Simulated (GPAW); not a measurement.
# The (100) face of wurtzite AlN (16-atom slab): surface electronic structure, part 2 of 3

How far below the vacuum do the levels of the (100) face of wurtzite AlN (16-atom slab) lie, and where along the normal do they sit?

GPAW 26.7.0; DFT, PBEsol, PAW datasets of GPAW, plane waves, scalar-relativistic.

So far: The structure; Relaxing the atoms.

### 2. Relaxing the atoms (continued)

The steps of the relaxation:

```tsv
step	energy less that of the first step (eV)	largest force (eV/Å)
1	0.0000	2.5067
2	-0.3155	2.0986
3	-0.7461	1.4068
4	-0.8105	0.6074
5	-0.8336	0.4064
6	-0.8543	0.3408
7	-0.8607	0.2947
8	-0.8677	0.1723
9	-0.8704	0.0847
10	-0.8710	0.0732
11	-0.8713	0.0467
12	-0.8716	0.0429
13	-0.8716	0.0877
14	-0.8719	0.0399
15	-0.8720	0.0398
16	-0.8698	0.1581
17	-0.8721	0.0199
```

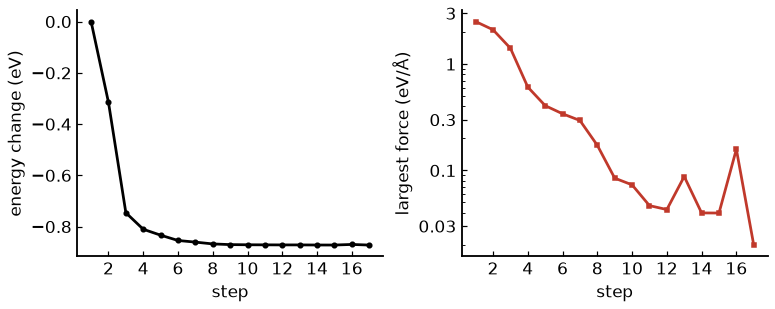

Energy and largest force along the relaxation.

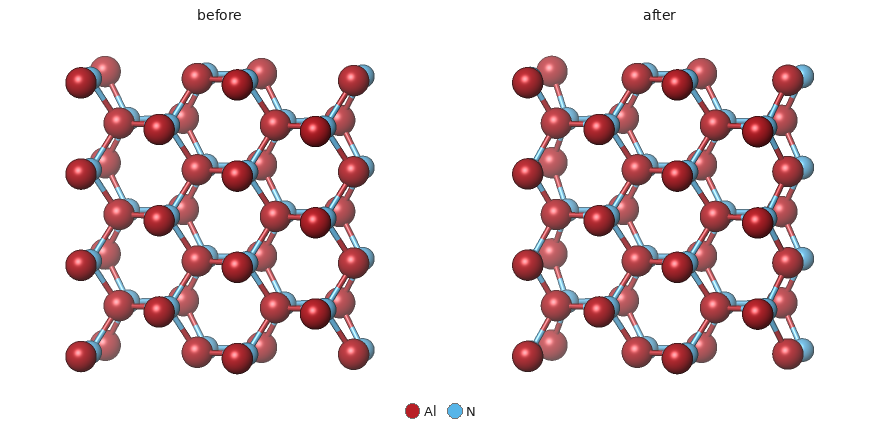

Before and after, at one scale.

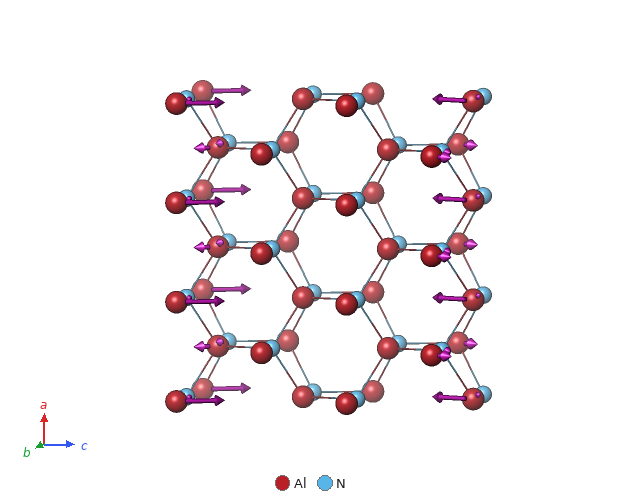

Displacements in the relaxation, exaggerated; the longest in the cell stands for 0.24 Å. 3×1×1 cells are drawn. Some periodic images of atoms are drawn too.

The atoms that moved most (Å):

```tsv
atom	dx	dy	dz	length
Al1	0.000	-0.108	-0.215	0.240
Al16	0.000	-0.106	0.215	0.240
Al13	0.000	0.055	-0.085	0.102
Al3	0.000	0.054	0.085	0.101
N14	0.000	0.041	-0.035	0.053
N4	0.000	0.040	0.035	0.053
N15	0.000	0.024	0.012	0.027
N2	0.000	0.023	-0.012	0.026
```

The relaxed structure:

```cif
data_structure
_symmetry_space_group_name_H-M 'P 1'
_symmetry_Int_Tables_number 1
_cell_length_a 3.1130
_cell_length_b 4.9810
_cell_length_c 21.9865
_cell_angle_alpha 90.000
_cell_angle_beta 90.000
_cell_angle_gamma 90.000
_cell_volume 340.92
loop_
_atom_site_label
_atom_site_type_symbol
_atom_site_fract_x
_atom_site_fract_y
_atom_site_fract_z
_atom_site_occupancy
Al1 Al 0.00000 0.47840 0.69459 1
N2 N 0.00000 0.12458 0.70380 1
Al3 Al 0.50000 0.01090 0.66737 1
N4 N 0.50000 0.62807 0.66507 1
N5 N 0.50000 0.12000 0.58174 1
Al6 Al 0.50000 0.50000 0.58174 1
Al7 Al 0.00000 0.00000 0.54087 1
N8 N 0.00000 0.62000 0.54087 1
Al9 Al 0.00000 0.50000 0.45913 1
N10 N 0.00000 0.12000 0.45913 1
Al11 Al 0.50000 0.00000 0.41825 1
N12 N 0.50000 0.62000 0.41825 1
Al13 Al 0.50000 0.51106 0.33263 1
N14 N 0.50000 0.12819 0.33494 1
N15 N 0.00000 0.62490 0.29620 1
Al16 Al 0.00000 0.97865 0.30540 1
```

A gap read on the k-mesh alone can miss the band edges.

This step gave:

```
free energy                                                         : -115.6346 eV
Fermi energy                                                        : 1.495 eV
gap on the k-mesh                                                   : 2.580 eV
ionisation potential, upper face                                    : 5.679 eV
upper vacuum level less the lowest empty level (Kohn–Sham affinity) : 3.099 eV
ionisation potential, lower face                                    : 5.679 eV
```

The relaxation ends 55 meV an atom lower, with a reported largest force of 0.020 eV/Å.

### 3. Bands by layer

This is the main run. States are solved along the surface zone's path and weighed by where they lie along the normal, since photoemission sees the top layers.

Input file run.py:

```python
import json
import numpy as np
from ase import Atoms
from ase.parallel import paropen
from gpaw import GPAW, PW, FermiDirac, Mixer, MixerDif, setup_paths

setup_paths.insert(0, '.')
atoms = Atoms(['Al', 'N', 'Al', 'N', 'N', 'Al', 'Al', 'N', 'Al', 'N', 'Al', 'N', 'Al', 'N', 'N', 'Al'],
              cell=[[3.113, 0.0, 0.0], [0.0, 4.981, 0.0], [0.0, 0.0, 21.986457]],
              scaled_positions=[[1.0, 0.478403, 0.694594], [1.0, 0.124576, 0.703803], [0.5, 0.010901, 0.667367], [0.5, 0.628071, 0.665067], [0.5, 0.12, 0.581745], [0.5, 0.5, 0.581745], [1.0, 0.0, 0.540873], [1.0, 0.62, 0.540873], [1.0, 0.5, 0.459127], [1.0, 0.12, 0.459127], [0.5, 0.0, 0.418255], [0.5, 0.62, 0.418255], [0.5, 0.511059, 0.332627], [0.5, 0.128193, 0.334939], [1.0, 0.624897, 0.296204], [1.0, -0.021352, 0.305402]],
              pbc=(True, True, True))
params = dict(mode=PW(500),
              xc='PBEsol',
              kpts={'size': (8, 6, 1), 'gamma': True},
              occupations=FermiDirac(0.02),
              nbands=-13,
              maxiter=200,
              txt='gs.txt',
              mixer=Mixer(0.05, 8, 80))
atoms.calc = calc = GPAW(**params)
atoms.get_potential_energy()
ef = calc.get_fermi_level()
nk, ns = len(calc.get_ibz_k_points()), calc.get_number_of_spins()
out = dict(free=atoms.get_potential_energy(force_consistent=True), ef=ef, nel=calc.get_number_of_electrons(), cell=atoms.cell[:], frac=atoms.get_scaled_positions(wrap=False),
           eig=[[calc.get_eigenvalues(k, s) for k in range(nk)] for s in range(ns)], forces=atoms.get_forces(apply_constraint=False))
out['v'] = calc.get_electrostatic_potential().mean(axis=(0, 1))
out['site_potential'] = calc.get_atomic_electrostatic_potentials()
dos = calc.dos(shift_fermi_level=False)
e = ef + np.arange(-30, 12, 0.05)
out['e'], out['dos'] = e - ef, dos.raw_dos(e, width=0.12)
kpts = [[0.5, 0.0, 0.0], [0.458333, 0.0, 0.0], [0.416667, 0.0, 0.0], [0.375, 0.0, 0.0], ..., [0.5, 0.083333, 0.0]]  # list cut here
bands = calc.fixed_density(kpts=kpts, symmetry='off', txt='bands.txt', convergence={'bands': -3})
out['band_e'] = [[bands.get_eigenvalues(k, s) for k in range(len(kpts))] for s in range(ns)]
bands.write('bands.gpw', mode='all')
with paropen('out.json', 'w') as f:
    json.dump(out, f, default=lambda a: a.tolist())
```

On the command line:

```sh
$ gpaw-setup -f PBEsol Al > setup.log
$ gpaw-setup -f PBEsol N > setup.log
$ OMP_NUM_THREADS=1 mpirun -n 4 gpaw python run.py > run.log
```

Numbers of over 12 decimals in the logs are rounded to 6 here.

The log of the run:

```text
__  _  _
 | _ |_)|_||  |
 |__||  | ||/\| - 26.7.0

units:  Angstrom and eV
cores:  4
OpenMP: True

Versions:

Paths:

Git-hashes:

OMP_NUM_THREADS: 1

Environment variables:
  GPAW_CPUPY:          False
  GPAW_DEBUG:          False
  GPAW_MPI_BACKEND:    cgpaw
  GPAW_MPI_OPTIONS:    None
  GPAW_NO_C_EXTENSION: False
  GPAW_NO_GPU_MPI:     False
  GPAW_TRACE:          False
  GPAW_USE_GPUS:       False

Input parameters:
  mode=PW(ecut=500.0),
  kpts=MonkhorstPack(size=(8, 6, 1), gamma=True),
  maxiter=200,
  mixer=Pulay(name='pulay', nmaxold=8, beta=0.05, weight=80, sigma=0.015, g_ss=None),
  nbands=-13,
  occupations=Occupations(name='fermi-dirac', width=0.02, fixmagmom=False),
  xc=XC(name='PBEsol')

Diagonalizing LCAO Hamiltonian
Converting LCAO to pw mode
    .-------.
   /|       |
  / |       |
 *  |       |
 |  |       |
 |  |       |
 |  |       |
 |  |       |
 |  |       |
 |  |       |
 |Al|  N    |
 N  |       |
 |  |Al     |
 |  |  Al   |
 | N|N      |
 Al |       |
 |Al|       |
 N  |  N    |
 |  |       |
 |  AAlAl   |
 | N|       |
 |  |N      |
 |  |       |
 |  |       |
 |  |       |
 |  |       |
 |  |       |
 |  .-------.
 | /       /
 |/       /
 *-------*

Atoms  # Å, Bohr magnetons
|    | symbol |        x |         y |         z |    initial magnetic moments |
|----|--------|----------|-----------|-----------|-----------------------------|
|  0 |     Al | 3.113000 |  2.382925 | 15.271661 | ( 0.0000,  0.0000,  0.0000) |
|  1 |      N | 3.113000 |  0.620513 | 15.474134 | ( 0.0000,  0.0000,  0.0000) |
|  2 |     Al | 1.556500 |  0.054298 | 14.673036 | ( 0.0000,  0.0000,  0.0000) |
|  3 |      N | 1.556500 |  3.128422 | 14.622467 | ( 0.0000,  0.0000,  0.0000) |
|  4 |      N | 1.556500 |  0.597720 | 12.790511 | ( 0.0000,  0.0000,  0.0000) |
|  5 |     Al | 1.556500 |  2.490500 | 12.790511 | ( 0.0000,  0.0000,  0.0000) |
|  6 |     Al | 3.113000 |  0.000000 | 11.891881 | ( 0.0000,  0.0000,  0.0000) |
|  7 |      N | 3.113000 |  3.088220 | 11.891881 | ( 0.0000,  0.0000,  0.0000) |
|  8 |     Al | 3.113000 |  2.490500 | 10.094576 | ( 0.0000,  0.0000,  0.0000) |
|  9 |      N | 3.113000 |  0.597720 | 10.094576 | ( 0.0000,  0.0000,  0.0000) |
| 10 |     Al | 1.556500 |  0.000000 |  9.195946 | ( 0.0000,  0.0000,  0.0000) |
| 11 |      N | 1.556500 |  3.088220 |  9.195946 | ( 0.0000,  0.0000,  0.0000) |
| 12 |     Al | 1.556500 |  2.545585 |  7.313289 | ( 0.0000,  0.0000,  0.0000) |
| 13 |      N | 1.556500 |  0.638529 |  7.364122 | ( 0.0000,  0.0000,  0.0000) |
| 14 |      N | 3.113000 |  3.112612 |  6.512477 | ( 0.0000,  0.0000,  0.0000) |
| 15 |     Al | 3.113000 | -0.106354 |  6.714708 | ( 0.0000,  0.0000,  0.0000) |

Unit cell  # Å
| periodic |        x |        y |         z |   lengths |    angles |
|----------|----------|----------|-----------|-----------|-----------|
|      yes | 3.113000 | 0.000000 |  0.000000 |  3.113000 | 90.000000 |
|      yes | 0.000000 | 4.981000 |  0.000000 |  4.981000 | 90.000000 |
|      yes | 0.000000 | 0.000000 | 21.986457 | 21.986457 | 90.000000 |

Number of symmetries: 2
Symmetry operations  # r_c * U_cc + t_c -> r_c
|   | kind |            matrix            |
|---|------|------------------------------|
| 0 |  E   |  1, 0, 0,  0, 1, 0,  0, 0, 1 |
| 1 |  σ   | -1, 0, 0,  0, 1, 0,  0, 0, 1 |

BZ-sampling:
  Number of BZ points: 48
  Number of IBZ points: 20

  Monkhorst-Pack size: [8, 6, 1]
  Monkhorst-Pack shift: [0.0625, 0.083333, 0.0]

K-points  # in reciprocal-cell coordinates
|     |                                coordinates |     weight |
|-----|--------------------------------------------|------------|
|   0 | (  0.00000000,   0.00000000,   0.00000000) | 0.02083333 |
|   1 | (  0.00000000,   0.16666667,   0.00000000) | 0.04166667 |
|   2 | (  0.00000000,   0.33333333,   0.00000000) | 0.04166667 |
|   3 | (  0.00000000,   0.50000000,   0.00000000) | 0.02083333 |
|   4 | (  0.12500000,   0.00000000,   0.00000000) | 0.04166667 |
|   5 | (  0.12500000,   0.16666667,   0.00000000) | 0.08333333 |
|   6 | (  0.12500000,   0.33333333,   0.00000000) | 0.08333333 |
|   7 | (  0.12500000,   0.50000000,   0.00000000) | 0.04166667 |
|   8 | (  0.25000000,   0.00000000,   0.00000000) | 0.04166667 |
|   9 | (  0.25000000,   0.16666667,   0.00000000) | 0.08333333 |
| ... |                                            |            |
|  19 | (  0.50000000,   0.50000000,   0.00000000) | 0.02083333 |

Plane wave coefficients: 8693
Cutoff: 500.0 eV

Spin-components: 1 (collinear spins)
Bands:           45
Projectors:      80
Spin-degeneracy: 2
Datatype:        complex128

  Storage: CPU
  Wave functions: 125_179_200 bytes (31_294_800 per core)
  Projectors: 97_361_600 bytes (24_340_400 per core)

Parallelization:
  kpt:    4
  domain: 1
  band:   1

Density:
  Valence electrons: 64.0
  Components: 1
  Grid points: [ 18  27 120]
  Charge: 0.0  # |e|

Potential:
  Grid points: [ 18  27 120]

species:
  Al:
    name:    Aluminium
    Z:       13.0
    valence: 3
    core:    10
    charge:  0.0  # [|e|]
    compensation charges:
      type: gauss
      rc: 0.34  # [Å]
      lmax: 2
    cutoffs:
      filter: 1.91  # [Å]
      core: 2.36  # [Å]
    projectors
    | kind |    occ | energy [eV] | rcut [Å] |
    |------|--------|-------------|----------|
    |   3s |  2.000 |      -7.715 |    1.085 |
    |   3p |  1.000 |      -2.689 |    1.085 |
    |    s |        |      19.497 |    1.085 |
    |    p |        |      24.522 |    1.085 |
    |    d |        |       0.000 |    1.085 |

    Using partial waves for Al as LCAO basis

  N:
    name:    Nitrogen
    Z:       7.0
    valence: 5
    core:    2
    charge:  0.0  # [|e|]
    compensation charges:
      type: gauss
      rc: 0.18  # [Å]
      lmax: 2
    cutoffs:
      filter: 1.11  # [Å]
      core: 0.96  # [Å]
    projectors
    | kind |    occ | energy [eV] | rcut [Å] |
    |------|--------|-------------|----------|
    |   2s |  2.000 |     -18.455 |    0.603 |
    |   2p |  3.000 |      -7.035 |    0.529 |
    |    s |        |       8.756 |    0.603 |
    |    p |        |      20.177 |    0.529 |
    |    d |        |       0.000 |    0.577 |

    Using partial waves for N as LCAO basis

Reference energy: -64528.782533  # eV

eigensolver:
  PPCG
  Converge bands: occupied
  niter=2

density mixing:
  Pulay-Mixer
  Linear mixing parameters: 0.05
  Old densities: 8
  Fourier metric: weight=80, sigma=0.015

occupation numbers:
  Fermi-Dirac:
    width: 0.0200  # eV

poisson solver:
  ecut: 4000.0  # eV

xc functional:
  name: PBEsol with 2 nearest neighbor stencil

Initialization done in: 2.307 s

convergence criteria:
- Maximum [total energy] change in last 3 cyles: 0.0005 eV / valence electron
- Maximum integral of absolute [dens]ity change: 0.0001 electrons / valence electron
- Maximum integral of absolute [eigenst]ate change: 4e-08 eV^2 / valence electron
maximum number of iterations: 200

SCF iterations
|iter     |     time |      energy | eigst |  dens |
|---------|----------|-------------|-------|-------|
|iter:   1|       0s | -132.279338 | -0.15 |       |
|iter:   2|       3s | -128.169393 | -1.49 | -0.55 |
|iter:   3|       7s | -115.828490 | -0.28 | -0.60 |
|iter:   4|      11s | -115.826978 | -2.11 | -1.09 |
|iter:   5|      15s | -115.677040 | -2.06 | -1.11 |
|iter:   6|      18s | -115.665219 | -2.46 | -1.41 |
|iter:   7|      22s | -115.639616 | -2.47 | -1.73 |
|iter:   8|      26s | -115.639833c| -3.67 | -2.23 |
|iter:   9|      30s | -115.637823c| -3.64 | -2.35 |
|iter:  10|      33s | -115.636761c| -4.48 | -2.66 |
|iter:  11|      37s | -115.636527c| -4.79 | -2.75 |
|iter:  12|      41s | -115.636518c| -5.27 | -3.00 |
|iter:  13|      45s | -115.636552c| -5.31 | -3.06 |
|iter:  14|      48s | -115.636546c| -6.65 | -3.52 |
|iter:  15|      52s | -115.636552c| -6.27 | -3.53 |
|iter:  16|      56s | -115.636550c| -7.09 | -4.01c|
|iter:  17|      58s | -115.636550c| -7.51c| -4.04c|

Converged in 17 steps
SCF loop duration: 61.451 s (3.615 s/step)
Energy contributions relative to reference atoms: (reference = -64528.782533)

Energy contributions:
  Kinetic:         113.950685
  Coulomb:         -91.646372
  Zero:             -0.539924
  External:          0.000000
  Xc:             -137.400938
  Entropy:          -0.000000
  Spinorbit:         0.000000
  ----------------------------
  Free energy:    -115.636550
  Extrapolated:   -115.636550

dipole moment: (-52.202868, -23.889283, -0.000271)  # |e|*Ang

Fermi level: 0.957
Eigenvalues  # (at kpt = [0.000, 0.000, 0.000])
| band index |      eig [eV] | occ [0-2] |
|------------|---------------|-----------|
|          0 |       -15.194 |     2.000 |
|        ... |               |           |
|         24 |        -0.578 |     2.000 |
|         25 |        -0.507 |     2.000 |
|         26 |        -0.364 |     2.000 |
|         27 |        -0.198 |     2.000 |
|         28 |        -0.063 |     2.000 |
|         29 |         0.018 |     2.000 |
|         30 |         0.044 |     2.000 |
|         31 |         0.152 |     2.000 |
|         32 |         2.807 |     0.000 |
|         33 |         3.152 |     0.000 |
|         34 |         5.104 |     0.000 |
|         35 |         5.491 |     0.000 |
|         36 |         5.635 |     0.000 |
|         37 |         5.847 |     0.000 |
|         38 |         5.985 |     0.000 |
|         39 |         6.493 |     0.000 |
|        ... |               |           |
|         44 |         7.732 |     0.000 |

Gap: 2.580 eV
Transition (v -> c):
  (s=0, k=4, n=31, [0.12, 0.00, 0.00]) -> (s=0, k=0, n=32, [0.00, 0.00, 0.00])
Direct/indirect transitions are different
Direct gap: 2.655 eV
Transition at: (s=0, k=0, n=31, [0.00, 0.00, 0.00])

Forces  # eV/Ang
|       x |        y |        z |
|---------|----------|----------|
| 0.00000 |  0.00606 |  0.00340 |  # Al   0
| 0.00000 | -0.00984 | -0.00811 |  # N    1
| 0.00000 | -0.00698 |  0.00756 |  # Al   2
| 0.00000 | -0.01836 | -0.01529 |  # N    3
| 0.00000 | -0.13537 |  0.04799 |  # N    4
| 0.00000 | -0.00296 | -0.43484 |  # Al   5
| 0.00000 |  0.27882 |  0.34555 |  # Al   6
| 0.00000 | -0.12218 |  0.37501 |  # N    7
| 0.00000 |  0.27898 | -0.34616 |  # Al   8
| 0.00000 | -0.13925 | -0.37495 |  # N    9
| 0.00000 | -0.00215 |  0.43502 |  # Al  10
| 0.00000 | -0.11676 | -0.04759 |  # N   11
| 0.00000 | -0.00532 | -0.00694 |  # Al  12
| 0.00000 | -0.01656 |  0.01442 |  # N   13
| 0.00000 | -0.00942 |  0.00801 |  # N   14
| 0.00000 |  0.00826 | -0.00300 |  # Al  15

Force computation time: 0.824  # s

timing:  # [seconds]
  Total:  210.158  # ━━━━━━━━━━━━━━━━━━━━━━━━━━━━━━━━━━━━━━━━━━━━━━━━━━━━━━━━
  Init:     1.977  # ╸
  SCF:     61.451  # ━━━━━━━━━━━━━━━━╸
  Forces:   0.824  #

Max RSS: 475.371  # MiB
```

It took 3.5 min on 4 MPI ranks of Arm Neoverse V2, shared host.

This step gave:

```
free energy                                                         : -115.6365 eV
Fermi energy                                                        : 0.9574 eV
ionisation potential, upper face                                    : 5.681 eV
upper vacuum level less the lowest empty level (Kohn–Sham affinity) : 3.101 eV
ionisation potential, lower face                                    : 5.681 eV
```

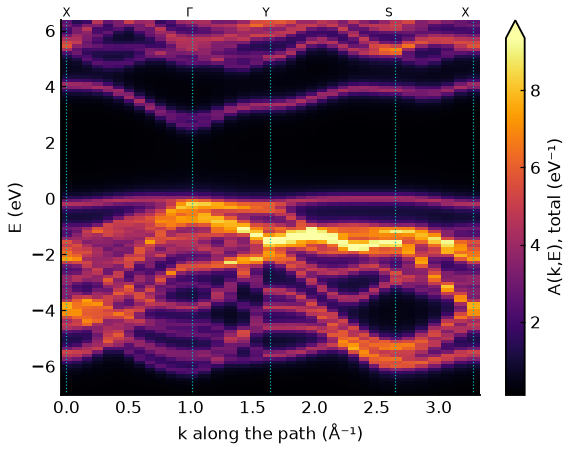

A(k,E), total over k along the path and E. Zero: valence-band maximum.

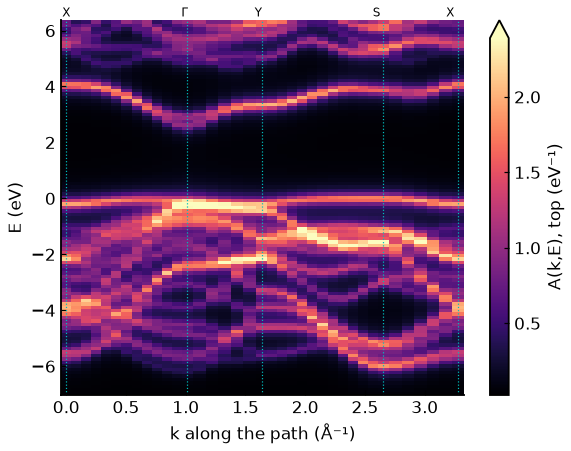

A(k,E), top over k along the path and E. Zero: valence-band maximum.

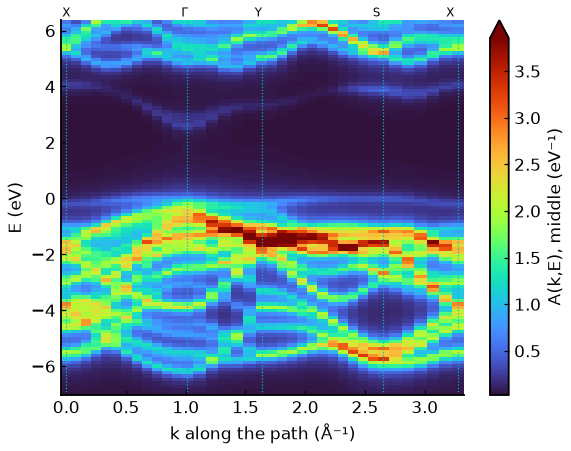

A(k,E), middle over k along the path and E. Zero: valence-band maximum.

(Continued in part 3 of 3.)

[Logs are printed without paths, hosts, clocks, repeated set-up lines and the standing remarks that a program may print on its own settings, such as how far it seeks lower states.]

[Hosts, paths, dates, database ids (printed as entryN), source tags and the programs' standing remarks are cut or masked in the printed files.]

[Maps of the electrostatic potential energy from the unnamed code leave out the sawtooth potential of an applied field or a dipole correction, so their vacuum need not be flat; work functions include it.]
